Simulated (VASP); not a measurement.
# Vibrational modes of TaAs

TaAs (space group I4₁md, No. 109), with a = 3.404 Å and c = 11.438 Å. Drawn are three of the zone-centre modes. The arrows give direction and relative size of each atom's displacement. Modes computed with PBEsol+D3(BJ) in VASP (10 × 10 × 10 k-points), at the computed lattice constants.

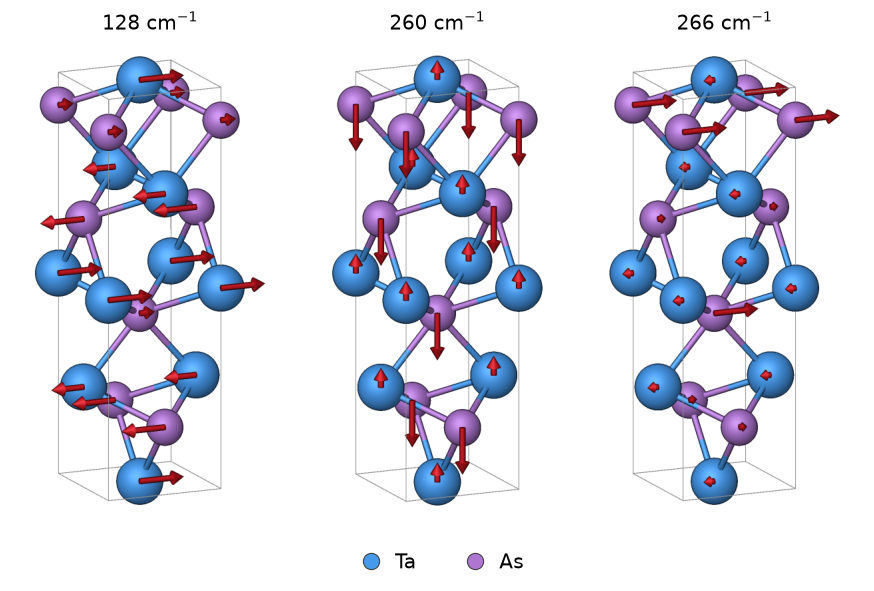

- The mode at 128 cm⁻¹ is twofold, so the motion can also point elsewhere; in it Ta has 77 % of the kinetic energy.
- The mode at 260 cm⁻¹: As has 71 % of the kinetic energy.
- The mode at 266 cm⁻¹ is twofold, so the motion can also point elsewhere; in it As has 78 % of the kinetic energy.

The run (VASP, finite displacements, PBEsol+D3(BJ), TaAs, 4 atoms, k-mesh 10×10×10, cutoff 450 eV) took 1.9 min on 8 MPI ranks of Intel Xeon 6975P-C (Granite Rapids), shared host.
